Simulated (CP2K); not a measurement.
```
CELL_PARAMETERS angstrom
2.98399 0.00000 0.00000
-1.49200 2.58421 0.00000
0.00000 0.00000 24.74567
ATOMIC_POSITIONS crystal
Ta 0.66667 0.33333 0.30308
Ta 0.33333 0.66667 0.40154
Ta 0.00000 0.00000 0.50000
Ta 0.66667 0.33333 0.59846
Ta 0.33333 0.66667 0.69692
```

These are results of CP2K, Kohn-Sham DFT of a periodic cell, PBE, GTH-PBE with ccGRB-D basis, not measurements.

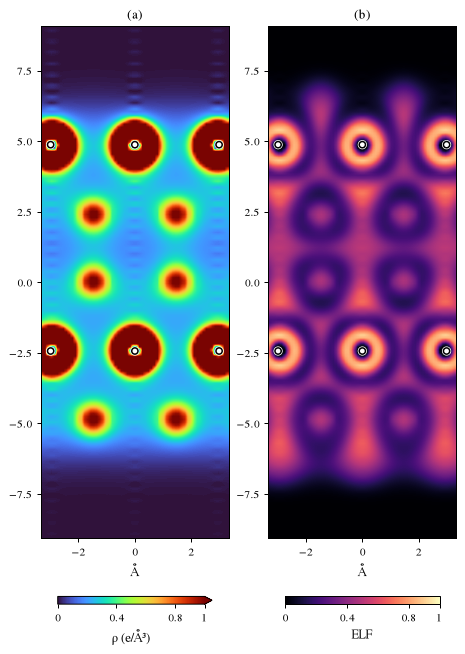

Ta (slab). (a) valence pseudo-density; (b) ELF on the (11̄0) plane of the calculation cell, a cut from vacuum to vacuum. Circles mark the nuclei in the plane (Ta).

In a pseudopotential calculation such maps are meaningful between the atoms, not at the nuclei.

### Describe what can be read from this map.

The section cuts through Ta sites.
Atoms just off the plane (Ta, 0.9 Å away) can leave unmarked features too.
Ta–Ta (2.98 Å): the density is about 0.27 e/Å³ at the midpoint; the ELF is about 0.30 at the midpoint.
The density dies away to nearly zero in the vacuum.
The features right at Ta lie inside the core regions, where the map follows smoothed inner orbitals and isn't to be read closely.

Cost: the CP2K run behind this took 34 s of wall time on 4 MPI ranks of Arm Neoverse V1. Launch command: `OMP_NUM_THREADS=1 mpirun -n 4 cp2k.psmp -i ta_workfunction.inp -o ta_workfunction.out`. The host was shared with other jobs, which can slow a run.
